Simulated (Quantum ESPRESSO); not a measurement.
## Projected density-of-states run of Ta$_{3}$PtAu$_{6}$ (part 1 of 2)

- system: Ta$_{3}$PtAu$_{6}$ (Fm-3m, 10 atoms in the cell)
- method: Kohn-Sham DFT of a periodic cell, B86bPBE, unnamed-code NC SR PBE, no spin polarisation (Quantum ESPRESSO 7.5)

The structure was made by swapping elements on the sites of another compound; it need not be a known phase.

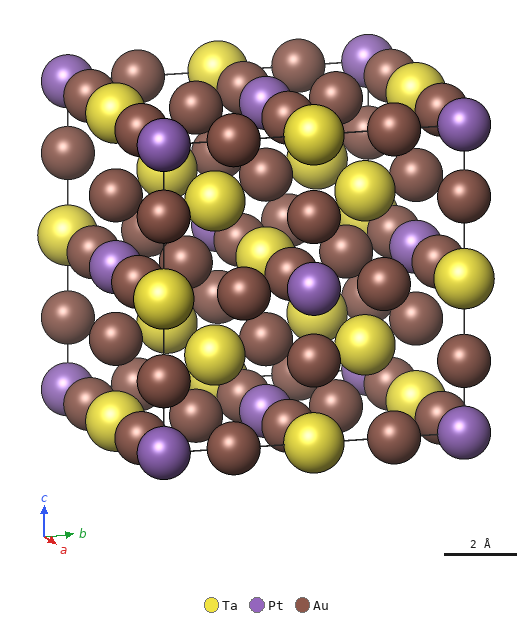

Figure 1. The input geometry (spheres-only view of the cell 4 times as large as that of the calculation, set on its symmetry axes, seen slightly off an axis). An atom can appear more than once, as a periodic image.

### Input file
```
&CONTROL
  calculation = 'scf'
  prefix = 'pwscf'
  outdir = './tmp'
  pseudo_dir = './pseudo'
  tprnfor = .true.
  tstress = .true.
  disk_io = 'low'
/
&SYSTEM
  ibrav = 0
  nat = 10
  ntyp = 3
  ecutwfc = 84
  nbnd = 132
  input_dft = 'b86bpbe'
  occupations = 'smearing'
  smearing = 'mp'
  degauss = 0.00367493
/
&ELECTRONS
  conv_thr = 2d-09
  electron_maxstep = 120
  mixing_beta = 0.5
  startingwfc = 'atomic'
/
ATOMIC_SPECIES
Ta   180.9479 Ta.upf
Pt   195.0840 Pt.upf
Au   196.9666 Au.upf
CELL_PARAMETERS angstrom
   0.0000000000    4.4165109200    4.4165109200
   4.4165109200    0.0000000000    4.4165109200
   4.4165109200    4.4165109200    0.0000000000
ATOMIC_POSITIONS crystal
Ta     0.7500000000    0.7500000000    0.7500000000
Ta     0.2500000000    0.2500000000    0.2500000000
Ta     0.5000000000    0.5000000000    0.5000000000
Pt     0.0000000000    0.0000000000    0.0000000000
Au     0.7670210000    0.2329790000    0.2329790000
Au     0.2329790000    0.2329790000    0.7670210000
Au     0.2329790000    0.7670210000    0.7670210000
Au     0.2329790000    0.7670210000    0.2329790000
Au     0.7670210000    0.2329790000    0.7670210000
Au     0.7670210000    0.7670210000    0.2329790000
K_POINTS automatic
2 2 2 0 0 0
```

### File nscf.in
```
&CONTROL
  calculation = 'nscf'
  prefix = 'pwscf'
  outdir = './tmp'
  pseudo_dir = './pseudo'
  disk_io = 'low'
/
&SYSTEM
  ibrav = 0
  nat = 10
  ntyp = 3
  ecutwfc = 84
  nbnd = 132
  input_dft = 'b86bpbe'
  occupations = 'tetrahedra_opt'
/
&ELECTRONS
  conv_thr = 1d-08
  electron_maxstep = 120
  mixing_beta = 0.5
  startingwfc = 'atomic'
/
ATOMIC_SPECIES
Ta   180.9479 Ta.upf
Pt   195.0840 Pt.upf
Au   196.9666 Au.upf
CELL_PARAMETERS angstrom
   0.0000000000    4.4165109200    4.4165109200
   4.4165109200    0.0000000000    4.4165109200
   4.4165109200    4.4165109200    0.0000000000
ATOMIC_POSITIONS crystal
Ta     0.7500000000    0.7500000000    0.7500000000
Ta     0.2500000000    0.2500000000    0.2500000000
Ta     0.5000000000    0.5000000000    0.5000000000
Pt     0.0000000000    0.0000000000    0.0000000000
Au     0.7670210000    0.2329790000    0.2329790000
Au     0.2329790000    0.2329790000    0.7670210000
Au     0.2329790000    0.7670210000    0.7670210000
Au     0.2329790000    0.7670210000    0.2329790000
Au     0.7670210000    0.2329790000    0.7670210000
Au     0.7670210000    0.7670210000    0.2329790000
K_POINTS automatic
3 3 3 0 0 0
```

### File projwfc.in
```
&PROJWFC
  prefix = 'pwscf'
  outdir = './tmp'
  filpdos = 'p'
  Emin = 9
  Emax = 34
  DeltaE = 0.05
/
```

Run on 1 thread of Intel Xeon (Sapphire Rapids), 16 GiB of memory available, shared host.

Launch command:
```bash
OMP_NUM_THREADS=1 pw.x -in pw.in > pw.out
OMP_NUM_THREADS=1 pw.x -in nscf.in > nscf.out
OMP_NUM_THREADS=1 projwfc.x -in projwfc.in > projwfc.out
```

### The program's output
```
This program is part of the open-source Quantum ESPRESSO suite
     for quantum simulation of materials; please cite
         "P. Giannozzi et al., J. Phys.:Condens. Matter 21 395502 (2009);
         "P. Giannozzi et al., J. Phys.:Condens. Matter 29 465901 (2017);
         "P. Giannozzi et al., J. Chem. Phys. 152 154105 (2020);
          URL
     in publications or presentations arising from this work. More details at

     IMPORTANT: XC functional enforced from input :
     Exchange-correlation= B86BPBE
                           (   1   4  22   4   0   0   0)
     Any further DFT definition will be discarded
     Please, verify this is what you really want

     Message from routine setup:
     using ibrav=0 with symmetry is DISCOURAGED, use correct ibrav instead

     G-vector sticks info
     --------------------
     sticks:   dense  smooth     PW     G-vecs:    dense   smooth      PW
     Sum        3241    3241    859               120837   120837   16889

     Using Slab Decomposition

     bravais-lattice index     =            0
     lattice parameter (alat)  =      11.8030  a.u.
     unit-cell volume          =    1162.6916 (a.u.)^3
     number of atoms/cell      =           10
     number of atomic types    =            3
     number of electrons       =       213.00
     number of Kohn-Sham states=          132
     kinetic-energy cutoff     =      84.0000  Ry
     charge density cutoff     =     336.0000  Ry
     scf convergence threshold =      2.0E-09
     mixing beta               =       0.5000
     number of iterations used =            8  plain     mixing
     Exchange-correlation= B86BPBE
                           (   1   4  22   4   0   0   0)

     celldm(1)=  11.803021  celldm(2)=   0.000000  celldm(3)=   0.000000
     celldm(4)=   0.000000  celldm(5)=   0.000000  celldm(6)=   0.000000

     crystal axes: (cart. coord. in units of alat)
               a(1) = (   0.000000   0.707107   0.707107 )
               a(2) = (   0.707107   0.000000   0.707107 )
               a(3) = (   0.707107   0.707107   0.000000 )

     reciprocal axes: (cart. coord. in units 2 pi/alat)
               b(1) = ( -0.707107  0.707107  0.707107 )
               b(2) = (  0.707107 -0.707107  0.707107 )
               b(3) = (  0.707107  0.707107 -0.707107 )

     PseudoPot. # 1 for Ta read from file:
     Ta.upf
     Pseudo is Norm-conserving + core correction, Zval = 27.0
    unnamed make-channels, of a published file: Generated using ONCVPSP code by D. R.
     Using radial grid of 1450 points,  8 beta functions with:
                l(1) =   0
                l(2) =   0
                l(3) =   1
                l(4) =   1
                l(5) =   2
                l(6) =   2
                l(7) =   3
                l(8) =   3

     PseudoPot. # 2 for Pt read from file:
     Pt.upf
     Pseudo is Norm-conserving + core correction, Zval = 18.0
    unnamed make-channels, of a published file: Generated using ONCVPSP code by D. R.
     Using radial grid of 1374 points,  8 beta functions with:
                l(1) =   0
                l(2) =   0
                l(3) =   1
                l(4) =   1
                l(5) =   2
                l(6) =   2
                l(7) =   3
                l(8) =   3

     PseudoPot. # 3 for Au read from file:
     Au.upf
     Pseudo is Norm-conserving + core correction, Zval = 19.0
    unnamed make-channels, of a published file: Generated using ONCVPSP code by D. R.
     Using radial grid of 1356 points,  7 beta functions with:
                l(1) =   0
                l(2) =   0
                l(3) =   1
                l(4) =   1
                l(5) =   2
                l(6) =   2
                l(7) =   3

     atomic species   valence    mass     pseudopotential
     Ta               27.00   180.94790     Ta( 1.00)
     Pt               18.00   195.08400     Pt( 1.00)
     Au               19.00   196.96660     Au( 1.00)

     48 Sym. Ops., with inversion, found

   Cartesian axes

     site n.     atom                  positions (alat units)
         1        Ta     tau(   1) = (   1.0606602   1.0606602   1.0606602  )
         2        Ta     tau(   2) = (   0.3535534   0.3535534   0.3535534  )
         3        Ta     tau(   3) = (   0.7071068   0.7071068   0.7071068  )
         4        Pt     tau(   4) = (   0.0000000   0.0000000   0.0000000  )
         5        Au     tau(   5) = (   0.3294821   0.7071068   0.7071068  )
         6        Au     tau(   6) = (   0.7071068   0.7071068   0.3294821  )
         7        Au     tau(   7) = (   1.0847315   0.7071068   0.7071068  )
         8        Au     tau(   8) = (   0.7071068   0.3294821   0.7071068  )
         9        Au     tau(   9) = (   0.7071068   1.0847315   0.7071068  )
        10        Au     tau(  10) = (   0.7071068   0.7071068   1.0847315  )

     number of k points=     3  Methfessel-Paxton smearing, width (Ry)=  0.0037
                       cart. coord. in units 2pi/alat
        k(    1) = (   0.0000000   0.0000000   0.0000000), wk =   0.2500000
        k(    2) = (  -0.3535534  -0.3535534   0.3535534), wk =   1.0000000
        k(    3) = (  -0.7071068   0.0000000   0.0000000), wk =   0.7500000

     Dense  grid:   120837 G-vectors     FFT dimensions: (  72,  72,  72)

     Check: negative core charge=   -0.020264

     Initial potential from superposition of free atoms

     starting charge     212.9964, renormalised to     213.0000
     Starting wfcs are  121 atomic +   11 random wfcs

     Self-consistent Calculation

     iteration #  1     ecut=    84.00 Ry     beta= 0.50
     Davidson diagonalization with overlap
     ethr =  1.00E-02,  avg # of iterations =  3.3
     Minimization algorithm failed to find Fermi energy: reverting to bisection
     Possible cause: smearing is larger than the electronic band-gap.

     Threshold (ethr) on eigenvalues was too large:
     Diagonalizing with lowered threshold

     Davidson diagonalization with overlap
     ethr =  7.81E-04,  avg # of iterations =  1.3
     Minimization algorithm failed to find Fermi energy: reverting to bisection
     Possible cause: smearing is larger than the electronic band-gap.

     total energy              =   -3814.34683616 Ry
     estimated scf accuracy    <       1.68232173 Ry

     iteration #  2     ecut=    84.00 Ry     beta= 0.50
     Davidson diagonalization with overlap
     ethr =  7.90E-04,  avg # of iterations =  2.3

     total energy              =   -3814.44550295 Ry
     estimated scf accuracy    <       4.38682473 Ry

     iteration #  3     ecut=    84.00 Ry     beta= 0.50
     Davidson diagonalization with overlap
     ethr =  7.90E-04,  avg # of iterations =  3.7

     total energy              =   -3815.05649765 Ry
     estimated scf accuracy    <       0.18663287 Ry

     iteration #  4     ecut=    84.00 Ry     beta= 0.50
     Davidson diagonalization with overlap
     ethr =  8.76E-05,  avg # of iterations =  2.3

     total energy              =   -3815.07212529 Ry
     estimated scf accuracy    <       0.20873788 Ry

     iteration #  5     ecut=    84.00 Ry     beta= 0.50
     Davidson diagonalization with overlap
     ethr =  8.76E-05,  avg # of iterations =  1.3

     total energy              =   -3815.09469409 Ry
     estimated scf accuracy    <       0.02909577 Ry

     iteration #  6     ecut=    84.00 Ry     beta= 0.50
     Davidson diagonalization with overlap
     ethr =  1.37E-05,  avg # of iterations =  1.3

     total energy              =   -3815.09703854 Ry
     estimated scf accuracy    <       0.00131133 Ry

     iteration #  7     ecut=    84.00 Ry     beta= 0.50
     Davidson diagonalization with overlap
     ethr =  6.16E-07,  avg # of iterations =  2.0
     Minimization algorithm failed to find Fermi energy: reverting to bisection
     Possible cause: smearing is larger than the electronic band-gap.

     total energy              =   -3815.09717346 Ry
     estimated scf accuracy    <       0.00021306 Ry

     iteration #  8     ecut=    84.00 Ry     beta= 0.50
     Davidson diagonalization with overlap
     ethr =  1.00E-07,  avg # of iterations =  2.0
     Minimization algorithm failed to find Fermi energy: reverting to bisection
     Possible cause: smearing is larger than the electronic band-gap.

     total energy              =   -3815.09720106 Ry
     estimated scf accuracy    <       0.00004950 Ry

     iteration #  9     ecut=    84.00 Ry     beta= 0.50
     Davidson diagonalization with overlap
     ethr =  2.32E-08,  avg # of iterations =  1.7
     Minimization algorithm failed to find Fermi energy: reverting to bisection
     Possible cause: smearing is larger than the electronic band-gap.

     total energy              =   -3815.09720684 Ry
     estimated scf accuracy    <       0.00000472 Ry

     iteration # 10     ecut=    84.00 Ry     beta= 0.50
     Davidson diagonalization with overlap
     ethr =  2.22E-09,  avg # of iterations =  1.0

     total energy              =   -3815.09720703 Ry
     estimated scf accuracy    <       0.00000031 Ry
```

The Quantum ESPRESSO run behind this (10 atoms in its input) needed 4.5 min of wall time on one thread of Intel Xeon Platinum 8488C (Sapphire Rapids). The machine was shared, so the time is rough.
